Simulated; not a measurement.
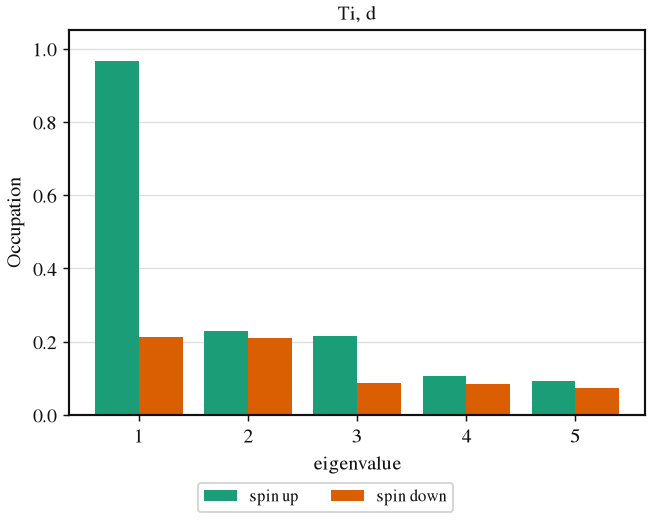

Eigenvalues of the local occupation matrix of the d shell (Löwdin-orthogonalised atomic projectors).

Structure: LaTiO3, space group Pm-3m, 10 atoms in the cell.

Level of theory: DFT with r2SCAN, PAW plane waves, Ueff = 6.17 eV on Ti d, spin-polarised, 3×6×6 k mesh, 500 eV cutoff, Fermi-Dirac smearing of 0.1 eV.

### What configuration do these occupations show?

Counting eigenvalues over 0.6 as filled, Ti has 1 filled d state (d¹), 1 up and 0 down; the eigenvalues sum to 2.3. The small eigenvalues come from mixing with neighbours' orbitals.

The cell is at 21 GPa in this functional.

The run behind this (10 atoms in its input) needed 4 min on 2 threads of Arm Neoverse V1, with a peak memory of 1.4 GiB. The host was shared, and the program was a development build.
